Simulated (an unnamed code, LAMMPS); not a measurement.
# Glassy 57SiO2-27Al2O3-16BaO (mol %) (149 atoms): geometry optimisation

Aim: bring glassy 57SiO2-27Al2O3-16BaO (mol %) (149 atoms) to a nearby minimum of the energy and see what moves.

Method: Kohn-Sham DFT, PBEsol, PAW (set soft_2), plane waves, in the unnamed code.

### Step 1. Starting point

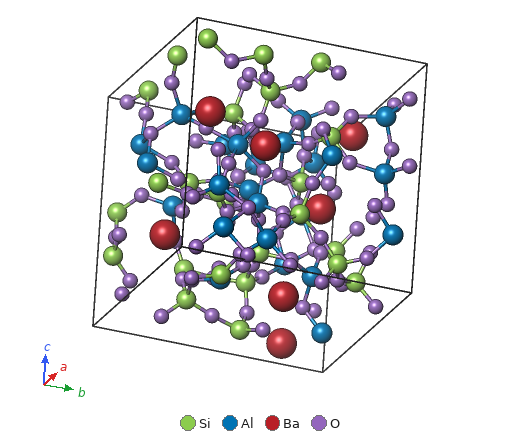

The cell as given, from a free direction (silicon green, aluminium blue, barium red, oxygen purple). Bonds to atoms that aren't drawn are left out. Some periodic images of atoms are drawn too.

The cell holds 149 atoms: 25 Si, 24 Al, 7 Ba and 93 O. Its edges and angles: a = 12.514 Å, b = 12.514 Å, c = 12.514 Å, α = 90.0°, β = 90.0°, γ = 90.0°. 149 atoms (25 Si, 24 Al, 7 Ba, 93 O) placed at random at 3.22 g/cm³, melted at 4000 K for 10 ps at fixed volume with the Morse and Coulomb pair potential with partial charges (Pedone, Malavasi, Menziani, Cormack and Segre, J. Phys. Chem. B 110, 11780 (2006)). Quenched from 4000 K to 300 K at 25 K/ps and fixed volume, held 5 ps.

Before any run, some limits are plain. The quench rate of 25 K/ps far exceeds what a furnace or splat quench reaches, so expect more defects and frozen-in strain than in a real sample. The starting topology of bonds comes from the classical model. Sampling is at Γ alone, for a cell whose shortest periodic width is 13 Å. The levels lack spin–orbit coupling, which is large for the heavy elements here.

### Step 2. How the cell was made

A classical potential supplies the starting structure, since it reaches far longer times than DFT.

This step: classical MD, Morse and Coulomb pair potential with partial charges (Pedone, Malavasi, Menziani, Cormack and Segre, J. Phys. Chem. B 110, 11780 (2006)) (LAMMPS 22 Jul 2025 - Update 4).

in.lmp

```
# melt-quench of Si25Al24Ba7O93
units metal
atom_style charge
boundary p p p
region box block 0 12.5140 0 12.5140 0 12.5140
create_box 4 box
mass 1 28.0850   # Si
mass 2 26.9815   # Al
mass 3 137.3270   # Ba
mass 4 15.9990   # O
create_atoms 1 random 25 254758 NULL overlap 1.5 maxtry 2000
create_atoms 2 random 24 254765 NULL overlap 1.5 maxtry 2000
create_atoms 3 random 7 254772 NULL overlap 1.5 maxtry 2000
create_atoms 4 random 93 254779 NULL overlap 1.5 maxtry 2000
pair_style hybrid/overlay pedone 5.5 coul/long 8.0
pair_coeff * * coul/long
pair_coeff 1 4 pedone 0.340554 2.006700 2.100000 1   # Si-O
pair_coeff 2 4 pedone 0.361581 1.900442 2.164818 0.9   # Al-O
pair_coeff 3 4 pedone 0.065011 1.547596 3.393410 5   # Ba-O
pair_coeff 4 4 pedone 0.042395 1.379316 3.618701 22   # O-O
set type 1 charge 2.4
set type 2 charge 1.8
set type 3 charge 1.2
set type 4 charge -1.2
kspace_style pppm 1.0e-4
neigh_modify delay 0 every 1 check yes
thermo_style custom step time temp pe press density
thermo_modify norm yes
timestep 0.002
thermo 100
min_style cg
minimize 1e-4 1e-4 200 2000
reset_timestep 0
velocity all create 4000 254759 mom yes dist gaussian
# [... 11 lines left out ...]
fix md all nvt temp 4000 300 0.2
run 74000 post no
unfix md
thermo 1250
fix md all nvt temp 300 300 0.2
run 2500 post no
unfix md
write_dump all custom glass.dump id type xs ys zs modify sort id
```

On the command line:

```
lmp -in in.lmp -log none -nocite
```

Numbers of over 12 decimals in the logs are rounded to 6 here.

What it wrote:

```text
LAMMPS (22 Jul 2025 - Update 4)
Created orthogonal box = (0 0 0) to (12.514 12.514 12.514)
Created 25 atoms
Created 24 atoms
Created 7 atoms
Created 93 atoms
PPPM initialization ...
  G vector (1/distance) = 0.39011539
  grid = 15 15 15
  estimated relative force accuracy = 3.9802089e-05
   Step          Time           Temp          PotEng         Press         Density
         0   0              0              0.43486567     747910.46      3.2189619
        95   0.19           0             -14.891092     -21932.238      3.2189619
Minimization stats:
  Stopping criterion = energy tolerance
  Energy initial, next-to-last, final =
     0.434865672213525  -14.8897397165835   -14.891091802306
  Force two-norm initial, final = 418.74101 2.6224
  Iterations, force evaluations = 95 123
   Step          Time           Temp          PotEng         Press         Density
[... 7 lines left out ...]
      2499   4.998          4038.059      -14.330094      28114.419      3.2189619
      3332   6.664          3340.0156     -14.334536      35210.48       3.2189619
      4165   8.33           3819.9339     -14.362034      8091.4116      3.2189619
      4998   9.996          4515.8052     -14.382551      63464.708      3.2189619
      5831   11.662         3716.8252     -14.377794      3948.9307      3.2189619
[... 1 line left out ...]
   Step          Time           Temp          PotEng         Press         Density
[... 11 lines left out ...]
     80000   160            299.31912     -15.005723     -29456.419      3.2189619
   Step          Time           Temp          PotEng         Press         Density
     80000   160            299.31912     -15.005723     -29456.419      3.2189619
     81250   162.5          291.78402     -15.006258     -27935.049      3.2189619
     82500   165            268.47688     -15.009766     -25609.93       3.2189619
```

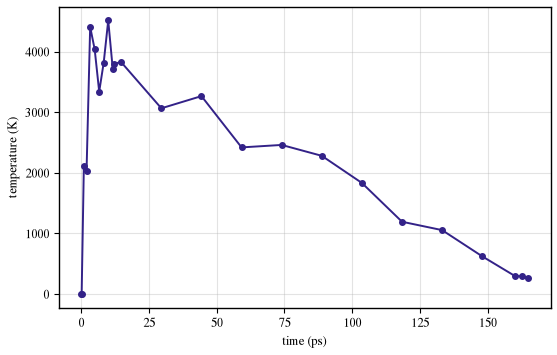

Temperature against time.

### Step 3. Single point at the start

The forces at the start show how far the geometry lies from a minimum of this functional.

input.yaml

```yaml
crystal:
  lattice:
    - [12.514, 0.0, 0.0]
    - [0.0, 12.514, 0.0]
    - [0.0, 0.0, 12.514]
  atoms:
    - { symbol: Si, position: [0.13922, 0.48765, 0.59244] }
    - { symbol: Si, position: [0.63636, 0.05642, 0.9722] }
    - { symbol: Si, position: [0.7583, 0.4223, 0.84748] }
    - { symbol: Si, position: [0.36987, 0.23867, 0.54512] }
    - { symbol: Si, position: [0.77563, 0.75472, 0.15499] }
    - { symbol: Si, position: [0.58658, 0.90471, 0.16986] }
    - { symbol: Si, position: [0.79088, 0.57333, 0.33049] }
    - { symbol: Si, position: [0.43089, 0.38703, 0.85768] }
    - { symbol: Si, position: [0.86486, 0.59286, 0.9703] }
    - { symbol: Si, position: [0.97738, 0.05968, 0.92841] }
    - { symbol: Si, position: [0.2105, 0.55646, 0.02337] }
    - { symbol: Si, position: [0.65084, 0.00541, 0.40128] }
    - { symbol: Si, position: [0.00357, 0.07022, 0.50962] }
    - { symbol: Si, position: [0.07765, 0.34693, 0.29122] }
    - { symbol: Si, position: [0.13985, 0.5926, 0.26212] }
    - { symbol: Si, position: [0.22677, 0.08967, 0.96768] }
    - { symbol: Si, position: [0.25403, 0.92789, 0.42663] }
    - { symbol: Si, position: [0.69229, 0.28662, 0.0425] }
    - { symbol: Si, position: [0.77311, 0.69071, 0.69757] }
    - { symbol: Si, position: [0.35983, 0.72395, 0.64851] }
    - { symbol: Si, position: [0.66684, 0.26041, 0.4065] }
    - { symbol: Si, position: [0.23611, 0.30842, 0.09735] }
    - { symbol: Si, position: [0.1091, 0.0273, 0.27486] }
    - { symbol: Si, position: [0.98874, 0.29976, 0.9021] }
    - { symbol: Si, position: [0.38906, 0.55431, 0.29717] }
    - { symbol: Al, position: [0.18644, 0.44701, 0.81743] }
    - { symbol: Al, position: [0.57834, 0.46468, 0.42982] }
    - { symbol: Al, position: [0.59956, 0.35537, 0.65642] }
    - { symbol: Al, position: [0.36453, 0.79649, 0.25049] }
    - { symbol: Al, position: [0.46516, 0.36627, 0.11881] }
    - { symbol: Al, position: [0.39093, 0.49168, 0.55844] }
    - { symbol: Al, position: [0.54134, 0.57233, 0.72845] }
    [... 111 atom lines left out ...]
    - { symbol: O, position: [0.78122, 0.27702, 0.35854] }
    - { symbol: O, position: [0.32082, 0.6156, 0.99688] }
    - { symbol: O, position: [0.96371, 0.17336, 0.85705] }
    - { symbol: O, position: [0.77441, 0.95322, 0.69517] }
    - { symbol: O, position: [0.99266, 0.28845, 0.02504] }
    - { symbol: O, position: [0.51646, 0.44049, 0.76767] }
kpoints:
  mp_grid: { grid: [1, 1, 1] }
hamiltonian:
  xc: pbesol
scf:
  occupations: { method: fixed }
output:
  forces: true
```

On the command line:

```
dft run input.yaml --threads 4 --pin off --max-ram 8192MiB --backend cpu --events-out ev --progress --plain --runs-dir out
```

What it wrote:

```text
Engine: dft, aarch64-unknown-linux-gnu
Pseudopotentials: kind: paw
Pseudopotential: Si, paw, valence charge 4, recommended cutoff 420 eV (normal), Si.paw
Pseudopotential: Al, paw, valence charge 3, recommended cutoff 420 eV (normal), Al.paw
Pseudopotential: Ba, paw, valence charge 10, recommended cutoff 420 eV (normal), Ba.paw
Pseudopotential: O, paw, valence charge 6, recommended cutoff 420 eV (normal), O.paw
[... 3 lines on functional and potentials left out ...]
Crystal: 149 atoms, lattice volume = 1959.695 Å³
Basis set: ecut = 420 eV, 38401 PW (Γ), exchange–correlation on 180×180×180 points (8 copies of the dense FFT grid, shifted against one another)
Bands: 549, of which v1, the nominal top of the filled ones, is band 400 counted from 1 (399 counted from 0)
Symmetry: 1 space group operations
Space group: P1 (ITA 1), of the structure as read, at distance tolerance 1.3e-4 Å
k-points: 1
[... 13 lines on functional and potentials left out ...]
Initial density: superposition of atomic densities (neutral atoms: chi_scale 0, normalization atom), corrected by the library's trained network
Initial wavefunctions: pseudopotential atomic-orbital guess
Functional: x = pbesol(κ = 0.804, μ = 0.123457), c = pbesol(β = 0.046)
SCF iter   1: F=—  HF=-121502.935984 eV  |F-HF|=—  |Δ(HF+E_count)|=         —  Δρ=1.21e-2  dr2=2.30e0  ethr=1.77e-3  ⟨swp⟩=6.0  Hψ=1918  notcnv=0  defer=147
preconditioner: auto → Resta (q_TF=auto, 2.350 Å⁻¹)  ε∞=3.4  [insulator: Δε(μ)=3.230 eV  Ē_g=15.231 eV  n_scr=436 (ndim 8)  ℏωp=23.5 eV  f_vac=0.079  ε∞_Penn≈3.4]
SCF iter   2: F=—  HF=-121502.306160 eV  |F-HF|=—  |Δ(HF+E_count)|=   6.30e-1  Δρ=2.08e-3  dr2=5.18e-2  ethr=2.88e-4  ⟨swp⟩=2.0  Hψ=867  notcnv=0  defer=147
SCF iter   3: F=—  HF=-121502.305798 eV  |F-HF|=—  |Δ(HF+E_count)|=   3.63e-4  Δρ=9.04e-4  dr2=1.66e-2  ethr=6.48e-6  ⟨swp⟩=3.0  Hψ=782  notcnv=0  defer=124
automatic band count: iteration 3 solves 526 bands in place of 549: the levels show a gap, and the empty bands left out lie too high to hold charge; the band table lists the bands solved (type scf.n_extra_bands for more)
SCF iter   4: F=—  HF=-121502.308987 eV  |F-HF|=—  |Δ(HF+E_count)|=   3.19e-3  Δρ=6.13e-4  dr2=6.27e-3  ethr=2.07e-6  ⟨swp⟩=2.0  Hψ=715  notcnv=0  defer=124
SCF iter   5: F=—  HF=-121502.308121 eV  |F-HF|=—  |Δ(HF+E_count)|=   8.66e-4  Δρ=9.69e-5  dr2=2.37e-4  ethr=7.83e-7  ⟨swp⟩=2.0  Hψ=725  notcnv=0  defer=124
SCF iter   6: F=—  HF=-121502.308285 eV  |F-HF|=—  |Δ(HF+E_count)|=   1.64e-4  Δρ=6.95e-5  dr2=7.87e-5  ethr=2.97e-8  ⟨swp⟩=2.0  Hψ=797  notcnv=0  defer=124
SCF iter   7: F=—  HF=-121502.313168 eV  |F-HF|=—  |Δ(HF+E_count)|=   4.88e-3  Δρ=1.47e-5  dr2=4.47e-6  ethr=9.84e-9  ⟨swp⟩=2.0  Hψ=851  notcnv=0  defer=124
SCF iter   8: F=—  HF=-121502.313172 eV  |F-HF|=—  |Δ(HF+E_count)|=   4.43e-6  Δρ=6.01e-6  dr2=7.55e-7  ethr=5.58e-10  ⟨swp⟩=2.0  Hψ=729  notcnv=0  defer=124
SCF iter   9: F=—  HF=-121502.313173 eV  |F-HF|=—  |Δ(HF+E_count)|=   6.71e-7  Δρ=4.07e-6  dr2=2.64e-7  ethr=9.44e-11  ⟨swp⟩=2.0  Hψ=788  notcnv=0  defer=124
SCF iter  10: F=-121502.313173 eV  HF=-121502.313173 eV  |F-HF|=2.06e-8  |Δ(HF+E_count)|=   2.43e-8  Δρ=9.19e-7  dr2=2.02e-8  ethr=1.25e-11  ⟨swp⟩=4.0  Hψ=1538  notcnv=0
SCF 1 converged in 10 iterations: F = -121502.313173 eV  dr2 = 2.02e-8
  greatest PAW one-centre occupation: 0.955 electrons in one spin orbital (limit 2), on the Ba atom at site 49 (counted from 0), in its partial waves of l = 0
SCF converged after 10 iterations
Free energy (F): -121502.313173 eV
Harris-Foulkes:  -121502.313173 eV  (|F-HF|=2.06e-8)
Internal energy: -121502.313173 eV  (E = F + TS)
E sigma→0 (E₀):  -121502.313173 eV
Fermi energy:    4.978867 eV
--- Per-component energies (eV) ---
  E_band       = -2460.506940
  E_kinetic    = 19458.158094
  E_local      = -46731.472194  (includes V_loc(G=0)·N_el)
  E_nonlocal   = 5764.317637
  E_hartree    = 17246.082286
  E_xc         = -10335.699752
  E_vxc        = -11617.207002  (∫ρ·V_xc dr)
  E_paw        = -73625.262144  (= ΣΔE_a)
  E_vpaw       = -3826.707920  (= ΣTr[D̂ρ^β])
  E_aug_tail   = 0.236281  (compensation charges beyond the density's cutoff)
  E_ewald      = -33284.263542
  E_core_change = 5.590160  (= ΣΔE_core)
  E_smearing   = -0.000000  (= −TS)
  E_closure    = -0.000000  (closes the sum)
  Σ components = -121502.313173   (vs F -121502.313173, Δ=0.00e0)
--- Forces (eV/Å), atoms counted from 1 ---
  atom   1  Si    -0.88820759    -1.88212264     1.50948621
  atom   2  Si    -0.67584076    -2.84331376    -1.60273957
  atom   3  Si     2.20253871    -2.31781767     1.28820947
  atom   4  Si    -3.18239654    -1.33401534     2.85745472
  atom   5  Si     0.35352522     0.11834661    -0.77225860
  atom   6  Si    -0.31235093     1.99166995     1.31518248
  atom   7  Si     1.41571864    -1.23855692     1.84254074
  atom   8  Si     0.10390501    -0.32543730     1.26593357
  atom   9  Si     1.36415009    -1.07567508     2.78352759
  atom  10  Si     0.63130396     2.00639875     0.17307053
  atom  11  Si     1.79464001    -1.99632553     1.83578913
  atom  12  Si     0.33103575     0.66438429     1.12336673
  atom  13  Si     2.21098698     2.07397325    -1.96711180
  atom  14  Si     1.34800032     0.17077885    -1.83356735
[...]
atom 148  O      0.16533189    -0.12159809     4.47393237
  atom 149  O      0.06005116    -0.69390727    -0.02220268
  max |Σ_I F_I| component: 5.44e-5 eV/Å
```

Elapsed: 29 s, on 4 threads of Arm Neoverse V2, shared host; peak memory 2.9 GiB; 1.9 min of CPU time.

The column dr2 measures how far the density is from self-consistency, as an energy; F and HF (Harris–Foulkes) agree once it is small.

The run gave:

```yaml
free_energy: -121502.3132 eV
free_energy_per_atom: -815.4518 eV/atom
scf_cycles: 10
r_m_s_force_component: 1.3 eV/Å
longest_force: 5.53 eV/Å
fermi_energy: 4.979 eV
```

The r.m.s. force component of 1.3 eV/Å sets the starting point.

Length of the force by element:

```csv
element,coordination,atoms,mean length of the force (eV/Å),spread,least,most
Al,all,24,1.76,0.771,0.702,3.62
Ba,all,7,1.01,0.163,0.810,1.27
O,all,93,1.90,1.10,0.615,5.53
Si,all,25,2.73,1.04,0.858,4.48
```

(Continued in part 2 of 3.)

[Logs are printed without paths, hosts, clocks, repeated set-up lines and the standing remarks that a program may print on its own settings, such as how far it seeks lower states.]

[Hosts, paths, dates, database ids (printed as entryN), source tags and the programs' standing remarks are cut or masked in the printed files.]
